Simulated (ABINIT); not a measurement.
# Band structure of MgH₂

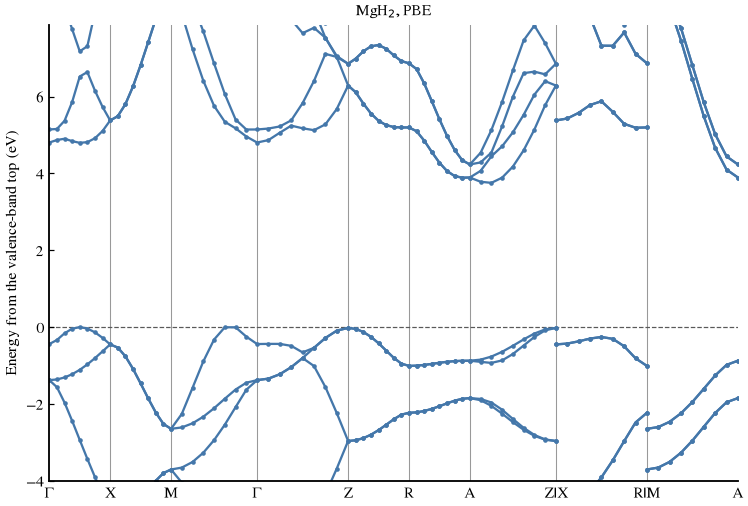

MgH₂ (space group P4₂/mnm, No. 136); a = 4.517 Å and c = 3.020 Å. The plot shows bands taken from a PBE calculation by ABINIT (a plane-wave cutoff of 1034 eV). Dots are the computed points. Zero is the top of the valence band.

On the lines shown, the highest filled state is between X and Γ (about 50 % of the way from X), the lowest empty one between A and Z (about 25 % of the way from A). The gap between them is 3.76 eV and indirect; the smallest vertical gap is 4.52 eV, between A and Z (about 25 % of the way from A). Another maximum, between Γ and M (about 38 % of the way from Γ), lies only 3 meV lower. Gaps from PBE tend to fall short of measured ones, often by a third or more.

| point | highest filled (eV) | lowest empty (eV) | difference (eV) |
| --- | --- | --- | --- |
| Γ | −0.44 | 4.81 | 5.25 |
| X | −0.45 | 5.38 | 5.83 |
| M | −2.65 | 9.11 | 11.76 |
| Z | −0.02 | 6.29 | 6.31 |
| R | −1.01 | 5.20 | 6.21 |
| A | −0.87 | 3.90 | 4.77 |

Some of these levels lie outside the frame of the plot.

Wall times in the study that this comes from, which may hold more runs than are used here (ABINIT, PBE, MgH2, 6 atoms, cutoff 38 Ha), all on 8 MPI ranks of Arm Neoverse N1, shared host:

| run | k-mesh | wall time |
| --- | --- | --- |
| SCF | 4×4×6 | 15 s |
| bands | – | 19 s |

Each time is that of one step. Some steps read the files of earlier runs, which need not all be listed here.
